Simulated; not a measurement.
# Phonon branches of NaF

Villiaumite (NaF, space group Fm3̄m, No. 225), with a = 4.629 Å. The plot shows phonons computed with PBEsol from displaced atoms in supercells that cover a 6 × 6 × 6 mesh of wavevectors (a plane-wave cutoff of 420 eV and 12 × 12 × 12 k-points for the unit cell), at the computed lattice constants. The density of states is smoothed a little.

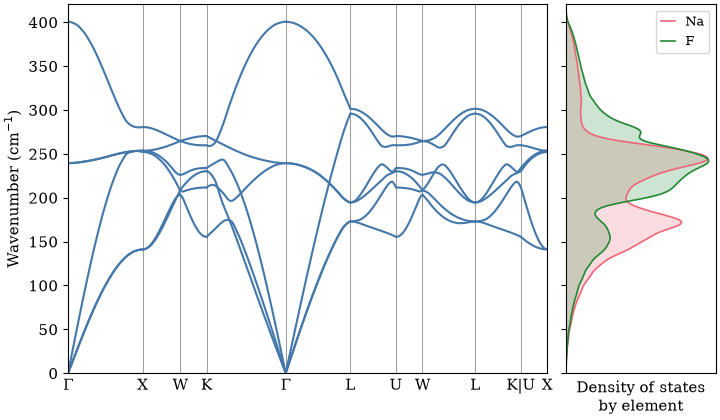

The highest frequency on these lines is 401 cm⁻¹, at Γ. Half of the modes lie below 224 cm⁻¹, and the density of states is highest near 243 cm⁻¹. With these modes the heat capacity at 300 K is 91 % of the Dulong–Petit value. The zero-point energy comes to 40.6 meV per atom. Close to Γ the long-range electric field of the longitudinal optical vibrations matters: towards X the highest mode starts at 401 cm⁻¹, while without that field no zone-centre mode would lie above 239 cm⁻¹.

Run time: 1.8 min on 1 × NVIDIA GB200 with 18 threads of Arm Neoverse V2, shared host (finite-displacement phonons and thermal conductivity, PBEsol, NaF, 2 atoms in the unit cell, k-mesh 12×12×12, cutoff 420 eV, q-mesh 6×6×6, third-order supercell 3×3×3, dense mesh 23×23×23).
